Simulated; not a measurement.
# V_Rb in Rb2Ni3S4 (Fmmm), charge +1, part 2 of 4

One charge state (+1) of a vacancy in Rb2Ni3S4 (Fmmm), run in a cell of 36 host atoms with 1 Rb taken out.

Plane-wave PAW DFT, PBEsol; relaxation and single points of a defect supercell at fixed charge in a uniform background.

So far: The structure; Relaxation, PBEsol.

## (3) Relaxation

Level of this step: plane-wave PAW DFT, PBEsol; relaxation of all atoms of a defect supercell at fixed charge in a uniform background.

Random displacements of about 0.05 Å break the site symmetry at the start, so that the relaxation can reach a distorted minimum if there is one. Forces are taken at the zone centre alone. The cell holds 1 electron fewer than the neutral one, with a uniform background that keeps it neutral on the whole. The moment is locked at 2 μB to get this spin state; other moments, where tried, are runs of their own.

Run again with a Fermi–Dirac width of 0.01 eV in place of fixed occupations.

Contents of qp1_M2.relax_smeared/input.yaml:

```yaml
crystal:
  lattice:
    - [2.90478861, 4.92638662, 0.0]
    - [2.90478861, -4.92638662, 0.0]
    - [-2.90478861, 0.0, -6.80468821]
  atoms:
    - { symbol: Rb, position: [0.34094938, 0.34094938, 0.68189876] }
    - { symbol: Rb, position: [0.65905062, 0.65905062, 0.31810124] }
    - { symbol: Ni, position: [0.0, 0.0, 0.0] }
    - { symbol: Ni, position: [0.5, 0.0, 0.0] }
    - { symbol: Ni, position: [0.0, 0.5, 0.0] }
    - { symbol: S, position: [0.27206653, 0.93666548, 0.20873202] }
    - { symbol: S, position: [0.06333452, 0.72793347, 0.79126798] }
    - { symbol: S, position: [0.93666548, 0.27206653, 0.20873202] }
    - { symbol: S, position: [0.72793347, 0.06333452, 0.79126798] }
  supercell: [2, 2, 1]
  defects: [{ vacancy: 1 }]
total_charge: 1
basis:
  ecutwfc: 420
  xc_grid: 2
hamiltonian:
  xc: pbesol
kpoints:
  mp_grid: { grid: [1, 1, 1] }
magnetization:
  spin_polarized: true
  initial_magnetization: 2
  spin_locking: { lock_magnetization: hard }
scf:
  occupations: { method: fermi_dirac, width: 0.01 }
  max_iter: 100
output:
  forces: true
  charged_corrections: { epsilon: [8.51, 8.48, 4.74], static_epsilon: [11.03, 10.99, 8.53] }
relax:
  f_tol: 0.01
  max_steps: 80
  random_displacement: { amplitude: 0.05, seed: 1153 }
checkpoint:
  write: "../qp1_M2.relax_smeared.run"
  compress: false
  write_wavefunctions: true
  write_every: 100000
```

On the command line:

```sh
$ dft run input.yaml --threads 4 --pin off --max-ram 6594MiB --backend cpu --events-out ev --progress --plain --runs-dir out
```

Numbers of over 12 decimals in the logs are rounded to 6 here.

What it wrote:

```text
[...]
Crystal: 35 atoms, lattice volume = 779.007 Å³
Basis set: ecut = 420 eV, 15247 PW (Γ), exchange–correlation on 160×160×100 points (8 copies of the dense FFT grid, shifted against one another)
Bands: 226, of which v1, the nominal top of the filled ones, is band 187 counted from 1 (186 counted from 0)
Symmetry: 1 space group operations
k-points: 1
[...]
Starting moments: Σ|m| = 2 μB on 35 of 35 sites
[...]
SCF iter   1: F=—  HF=-106339.740490 eV  |F-HF|=—  |Δ(HF+E_count)|=         —  Δρ=4.15e-2 (↑4.15e-2 ↓3.60e-2)  dr2=4.47e1  dr2_m=2.64e-1  M=2.000 μB ∫|m|=2.030 μB  β_m=0.30  ethr=3.10e-3  ⟨swp⟩=6.0  Hψ=1718  notcnv=0  defer=24
[...]
spin=Collinear: Kerker preconditioning applied to the charge; magnetization (m = ρ↑ − ρ↓) channel mixes plain (no charge-response kernel on spin).
SCF iter   2: F=—  HF=-106354.744484 eV  |F-HF|=—  |Δ(HF+E_count)|=    1.50e1  Δρ=2.33e-2 (↑2.33e-2 ↓2.02e-2)  dr2=1.89e1  dr2_m=1.41e-1  M=2.000 μB ∫|m|=2.029 μB  β_m=0.44  ethr=3.10e-3  ⟨swp⟩=2.0  Hψ=710  notcnv=0  defer=56
[...]
SCF iter  33: F=-106368.145585 eV  HF=-106368.145585 eV  |F-HF|=2.51e-8  |Δ(HF+E_count)|=   7.00e-9  Δρ=1.45e-6 (↑5.31e-7 ↓1.45e-6)  dr2=3.37e-8  dr2_m=3.21e-9  M=2.000 μB ∫|m|=2.191 μB  ethr=7.29e-11  ⟨swp⟩=2.0  Hψ=835  notcnv=0
SCF 1 converged in 33 iterations: F = -106368.145585 eV  dr2 = 3.37e-8
[...]
relax step   1: F+E_penalty+E_count = -106368.14558543 eV  Δ(F+E_penalty+E_count) = +0.000e0 eV  max|allowed force component| = 1.057e0 eV/Å  Δτ_max = 0.0000 Å  (33 SCF iters, dr2 threshold 2.50e-6 eV, accepted)
[... the SCF cycles and remarks between the steps are left out from here to the last step ...]
relax step   2: F+E_penalty+E_count = -106368.47192643 eV  Δ(F+E_penalty+E_count) = -3.263e-1 eV  max|allowed force component| = 6.551e-1 eV/Å  Δτ_max = 0.1178 Å  (19 SCF iters, dr2 threshold 6.98e-5 eV, accepted)
relax step   3: F+E_penalty+E_count = -106368.61117643 eV  Δ(F+E_penalty+E_count) = -1.393e-1 eV  max|allowed force component| = 4.429e-1 eV/Å  Δτ_max = 0.1612 Å  (14 SCF iters, dr2 threshold 2.68e-5 eV, accepted)
relax step   4: F+E_penalty+E_count = -106368.70626969 eV  Δ(F+E_penalty+E_count) = -9.509e-2 eV  max|allowed force component| = 1.286e-1 eV/Å  Δτ_max = 0.0851 Å  (9 SCF iters, dr2 threshold 7.54e-5 eV, accepted)
relax step   5: F+E_penalty+E_count = -106368.65192120 eV  Δ(F+E_penalty+E_count) = +5.435e-2 eV  max|allowed force component| = 3.949e-1 eV/Å  Δτ_max = 0.2000 Å  (14 SCF iters, dr2 threshold 1.40e-6 eV, rejected (line search))
relax step   6: F+E_penalty+E_count = -106368.72232817 eV  Δ(F+E_penalty+E_count) = -1.606e-2 eV  max|allowed force component| = 4.028e-2 eV/Å  Δτ_max = 0.0399 Å  (16 SCF iters, accepted)
relax step   7: F+E_penalty+E_count = -106368.71194913 eV  Δ(F+E_penalty+E_count) = +1.038e-2 eV  max|allowed force component| = 1.897e-1 eV/Å  Δτ_max = 0.0759 Å  (15 SCF iters, dr2 threshold 1.37e-7 eV, rejected (line search))
relax step   8: F+E_penalty+E_count = -106368.72583828 eV  Δ(F+E_penalty+E_count) = -3.510e-3 eV  max|allowed force component| = 2.223e-2 eV/Å  Δτ_max = 0.0217 Å  (15 SCF iters, accepted)
relax step   9: F+E_penalty+E_count = -106368.71804622 eV  Δ(F+E_penalty+E_count) = +7.792e-3 eV  max|allowed force component| = 1.065e-1 eV/Å  Δτ_max = 0.0500 Å  (15 SCF iters, rejected (line search))
relax step  10: F+E_penalty+E_count = -106368.72658703 eV  Δ(F+E_penalty+E_count) = -7.487e-4 eV  max|allowed force component| = 6.763e-3 eV/Å  Δτ_max = 0.0141 Å  (16 SCF iters, accepted)
SCF iter   1: F=—  HF=-106368.725672 eV  |F-HF|=—  |Δ(HF+E_count)|=         —  Δρ=3.19e-4 (↑3.17e-4 ↓3.19e-4)  dr2=6.60e-4  dr2_m=3.90e-5  M=2.000 μB ∫|m|=2.219 μB  β_m=0.65  ethr=3.00e-6  ⟨swp⟩=5.5  Hψ=1135  notcnv=0  defer=66
[...]
SCF iter  11: F=-106368.726635 eV  HF=-106368.726635 eV  |F-HF|=1.41e-9  |Δ(HF+E_count)|=   1.56e-9  Δρ=3.94e-7 (↑9.96e-8 ↓3.94e-7)  dr2=1.96e-9  dr2_m=2.41e-10  M=2.000 μB ∫|m|=2.219 μB  ethr=3.86e-12  ⟨swp⟩=1.0  Hψ=1014  notcnv=0
SCF 11 converged in 11 iterations: F = -106368.726635 eV  dr2 = 1.96e-9
relax step  11: F+E_penalty+E_count = -106368.72663535 eV  Δ(F+E_penalty+E_count) = -4.832e-5 eV  max|allowed force component| = 5.312e-3 eV/Å  Δτ_max = 0.0047 Å  (11 SCF iters, accepted)
NSCF: frozen V_eff on 1 k-points
the band table was solved once a step of the walk had ended and its energy, with any forces and stress, was formed, with the checks that follow a solve (1801 applications of the Hamiltonian). They found nothing against the state; [...]
SCF converged after 11 iterations
Stability checked in part: among states of this total moment the steps that led to this state did not find it unstable. No probe was made; neither looks for a lower state of another moment (fixed_total_moment; see scf.lower_state_search)
Magnetization: 2.0000 μB (188.0000 up, 186.0000 down)
Absolute magnetization: 2.2167 μB (∫|ρ↑−ρ↓|, with the PAW one-centre terms)
[...]
Per-site moments (μB) at R_I (Å): [(0.000774526, 1.362821), (0.198961, 0.895411), (0.087934, 0.897940), [... 32 left out ...]
Free energy (F): -106368.726635 eV
[...]
Internal energy: -106368.725980 eV  (E = F + TS)
E sigma→0 (E₀):  -106368.726308 eV
Entropy (-TS):   -0.000655 eV (-0.019 meV/atom)
Fermi energy:    6.859476 (↑ 7.335529, ↓ 6.859440) eV
[...]
--- Forces (eV/Å), atoms counted from 1 ---
  atom   1  Rb     0.00095202    -0.00036351    -0.00005693
  atom   2  Ni     0.00198394    -0.00045833    -0.00151896
  atom   3  Ni     0.00521662    -0.00090848    -0.00083644
  atom   4  Ni     0.00121587     0.00172508     0.00109012
  atom   5  S     -0.00170210     0.00132620    -0.00192958
  atom   6  S     -0.00185541     0.00146981     0.00008488
  atom   7  S     -0.00009371     0.00063712    -0.00101608
  atom   8  S      0.00074561     0.00102247     0.00286449
  atom   9  Rb     0.00085323    -0.00084041     0.00023958
  atom  10  Rb     0.00068148    -0.00084198    -0.00029983
  atom  11  Ni     0.00212618    -0.00068628     0.00084958
  atom  12  Ni    -0.00160492    -0.00531175     0.00220989
  atom  13  Ni    -0.00171235     0.00099916     0.00045320
  atom  14  S     -0.00078480     0.00125391     0.00229832
  atom  15  S     -0.00150849     0.00025037    -0.00136314
  atom  16  S     -0.00034278     0.00247221     0.00048451
  atom  17  S     -0.00133985     0.00204221    -0.00091728
  atom  18  Rb    -0.00003824    -0.00081607    -0.00049873
  atom  19  Rb     0.00023005    -0.00026910     0.00046566
  atom  20  Ni    -0.00204498    -0.00105106    -0.00248048
  atom  21  Ni    -0.00326144     0.00150864     0.00068035
  atom  22  Ni    -0.00110068    -0.00337429     0.00011108
  atom  23  S      0.00059699     0.00147344    -0.00039955
  atom  24  S     -0.00031459     0.00146261     0.00032717
  atom  25  S     -0.00030453    -0.00172705    -0.00067695
  atom  26  S      0.00050915    -0.00135657    -0.00018377
  atom  27  Rb    -0.00005788     0.00057434     0.00043573
  atom  28  Rb    -0.00000312     0.00010438    -0.00020487
  atom  29  Ni     0.00004409    -0.00056844    -0.00049196
  atom  30  Ni     0.00017272     0.00258307     0.00029033
  atom  31  Ni     0.00191640     0.00034312    -0.00022248
  atom  32  S      0.00190415    -0.00061157     0.00132059
  atom  33  S      0.00124687    -0.00092728    -0.00021024
  atom  34  S     -0.00084993    -0.00146346    -0.00030141
  atom  35  S     -0.00147490     0.00032550    -0.00060465
  max |Σ_I F_I| component: 7.86e-6 eV/Å
[...]
--- Band table (eV) ---
[...]
--- Relaxed structure (11 steps of the walk, 8 accepted, 0 SCFs on fresh bases) ---
  F+E_penalty+E_count = -106368.72663535 eV   max|allowed force component| = 5.312e-3 eV/Å
  atoms:
    - { symbol: Rb, position: [0.181735, 0.183062, 0.663033] }
    - { symbol: Ni, position: [-0.013133, -0.011614, -0.002207] }
    - { symbol: Ni, position: [0.247815, -0.000260, -0.000453] }
    - { symbol: Ni, position: [-0.004357, 0.251481, -0.000105] }
    - { symbol: S, position: [0.135679, 0.469119, 0.211289] }
    - { symbol: S, position: [0.033016, 0.366507, 0.792509] }
    - { symbol: S, position: [0.465336, 0.134499, 0.210535] }
    - { symbol: S, position: [0.362694, 0.031706, 0.791625] }
    - { symbol: Rb, position: [0.170937, 0.670321, 0.682904] }
    - { symbol: Rb, position: [0.328459, 0.830817, 0.319355] }
    - { symbol: Ni, position: [-0.003963, 0.496964, 0.001608] }
    - { symbol: Ni, position: [0.251058, 0.502578, 0.004888] }
    - { symbol: Ni, position: [-0.009977, 0.752425, -0.001663] }
    - { symbol: S, position: [0.133847, 0.969423, 0.206654] }
    - { symbol: S, position: [0.029621, 0.864962, 0.788732] }
    - { symbol: S, position: [0.468794, 0.637752, 0.211569] }
    - { symbol: S, position: [0.365131, 0.534001, 0.797247] }
    - { symbol: Rb, position: [0.668563, 0.171571, 0.679453] }
    - { symbol: Rb, position: [0.831504, 0.331347, 0.323001] }
    - { symbol: Ni, position: [0.504111, 0.005879, 0.001263] }
    - { symbol: Ni, position: [0.750425, -0.005441, -0.001412] }
    - { symbol: Ni, position: [0.505059, 0.249518, 0.004566] }
    - { symbol: S, position: [0.635500, 0.467808, 0.210230] }
    - { symbol: S, position: [0.532522, 0.365009, 0.798444] }
    - { symbol: S, position: [0.967986, 0.136206, 0.205478] }
    - { symbol: S, position: [0.864282, 0.032950, 0.790318] }
    - { symbol: Rb, position: [0.639724, 0.640179, 0.644481] }
    - { symbol: Rb, position: [0.833126, 0.834002, 0.330992] }
    - { symbol: Ni, position: [0.511631, 0.512699, 0.005421] }
    - { symbol: Ni, position: [0.749989, 0.506320, 0.003501] }
    - { symbol: Ni, position: [0.509882, 0.751124, 0.003695] }
    - { symbol: S, position: [0.637343, 0.970861, 0.209213] }
    - { symbol: S, position: [0.530945, 0.863799, 0.792317] }
    - { symbol: S, position: [0.969672, 0.639185, 0.208971] }
    - { symbol: S, position: [0.863133, 0.532654, 0.792521] }
```

The job ended after 3.2 min (4 threads of Arm Neoverse V2, shared host; peak memory 1.4 GiB).

The steps of the relaxation:

| step | energy less that of the first step (eV) | largest force component (eV/Å) |
| --- | --- | --- |
| 1 | 0.0000 | 1.0566 |
| 2 | -0.3263 | 0.6551 |
| 3 | -0.4656 | 0.4429 |
| 4 | -0.5607 | 0.1286 |
| 5 | -0.5063 | 0.3949 |
| 6 | -0.5767 | 0.0403 |
| 7 | -0.5664 | 0.1897 |
| 8 | -0.5803 | 0.0222 |
| 9 | -0.5725 | 0.1065 |
| 10 | -0.5810 | 0.0068 |
| 11 | -0.5810 | 0.0053 |

Relaxation steps 5, 7, 9 were tried and not accepted.

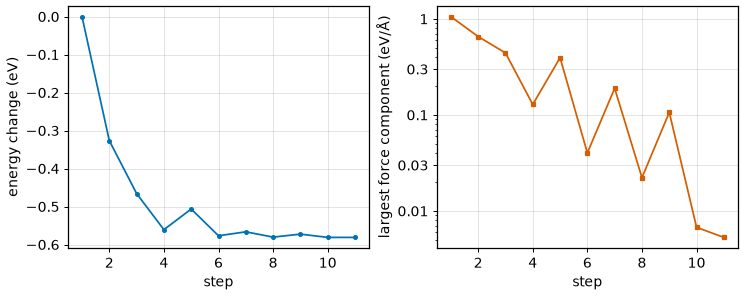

Energy and largest force along the relaxation.

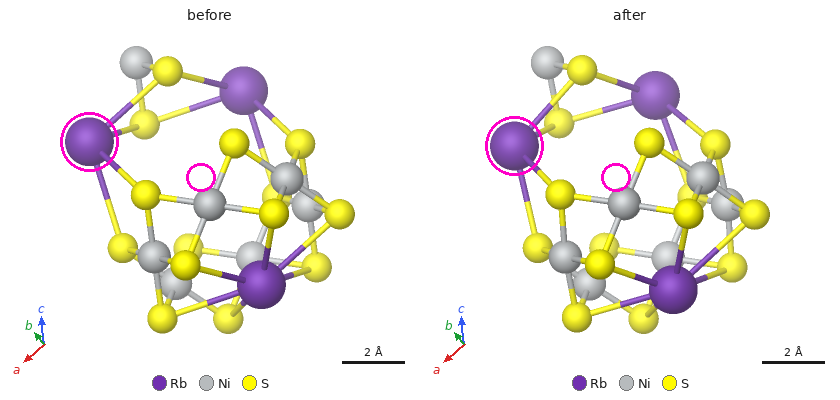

Before and after: the atoms that start within 5 Å of the centre. Rb27, which moves most, is ringed if it is among them. A ring with no atom in it marks the empty centre.

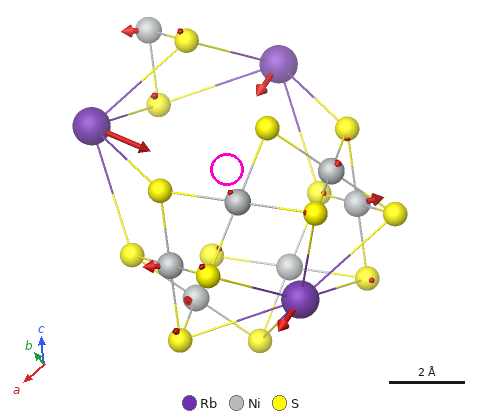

Displacements in the relaxation from the typed sites near the centre, exaggerated, the mean shift taken out; the longest in the cell stands for 0.35 Å. A ring marks the centre wherever it is empty.

The atoms that moved most (Å, from the sites as typed, ahead of the random displacement, the mean shift of all atoms taken out):

| atom | dx | dy | dz | length |
| --- | --- | --- | --- | --- |
| Rb27 | -0.246 | 0.007 | 0.254 | 0.354 |
| Rb1 | 0.194 | -0.001 | 0.128 | 0.232 |
| Ni2 | -0.137 | -0.003 | 0.015 | 0.138 |
| Ni29 | 0.126 | 0.001 | -0.037 | 0.131 |
| Ni13 | -0.039 | -0.111 | 0.011 | 0.118 |
| Ni31 | 0.054 | 0.098 | -0.026 | 0.115 |
| Rb28 | 0.010 | 0.003 | -0.088 | 0.089 |
| Ni22 | 0.014 | 0.066 | -0.031 | 0.075 |

Final coordinates:

```xyz
35
Lattice="5.8096 9.8528 0.0000 5.8096 -9.8528 0.0000 -2.9048 0.0000 -6.8047" Properties=species:S:1:pos:R:3 pbc="T T T"
Rb    0.1933   -0.0131   -4.5117
Ni   -0.1374   -0.0150    0.0150
Ni    1.4395    2.4442    0.0031
Ni    1.4360   -2.5207    0.0007
S     2.8999   -3.2853   -1.4378
S     0.0190   -3.2858   -5.3928
S     2.8732    3.2597   -1.4326
S    -0.0082    3.2612   -5.3868
Rb    2.9037   -4.9203   -4.6469
Rb    5.8072   -4.9496   -2.1731
Ni    2.8595   -4.9355   -0.0109
Ni    4.3641   -2.4782   -0.0333
Ni    4.3181   -7.5118    0.0113
S     5.8092   -8.2327   -1.4062
S     2.9060   -8.2304   -5.3671
S     5.8140   -1.6647   -1.4397
S     2.9077   -1.6638   -5.4250
Rb    2.9072    4.8968   -4.6235
Rb    5.8174    4.9279   -2.1979
Ni    2.9592    4.9090   -0.0086
Ni    4.3321    7.4474    0.0096
Ni    4.3705    2.5178   -0.0311
S     5.7991    1.6522   -1.4306
S     2.8950    1.6505   -5.4332
S     5.8180    8.1953   -1.3982
S     2.9168    8.1909   -5.3779
Rb    5.5636   -0.0045   -4.3855
Rb    8.7238   -0.0086   -2.2523
Ni    5.9352   -0.0105   -0.0369
Ni    7.2885    2.4008   -0.0238
Ni    7.3152   -2.3769   -0.0251
S     8.7353   -3.2861   -1.4236
S     5.8014   -3.2795   -5.3915
S     8.7398    3.2562   -1.4220
S     5.8068    3.2561   -5.3929
```

The largest force component ends at 0.0053 eV/Å, within the tolerance of 0.01 eV/Å. The energy fell by 0.58 eV, counted from the randomly displaced start.

Neighbours of the ideal centre at the end:

| atom | distance (Å) |
| --- | --- |
| S7 | 3.341 |
| S5 | 3.365 |
| S14 | 3.412 |
| S23 | 3.413 |
| S25 | 3.424 |
| S16 | 3.429 |
| Rb27 | 3.464 |
| Ni12 | 3.580 |
| Ni3 | 3.581 |
| Rb1 | 3.586 |
| Ni22 | 3.611 |
| Ni4 | 3.633 |

(Continued in part 3 of 4.)

[Logs are printed without paths, hosts, clocks, repeated set-up lines and the standing remarks that a program may print on its own settings, such as how far it seeks lower states.]

[Hosts, paths, dates, database ids (printed as entryN), source tags and the programs' standing remarks are cut or masked in the printed files.]

[A defect's name tells the site on which it was built; relaxed atoms can leave that site.]

[For some hosts the program warned that the k-mesh of the response run may be too coarse for force constants and the static dielectric constant; such warnings are not shown here.]
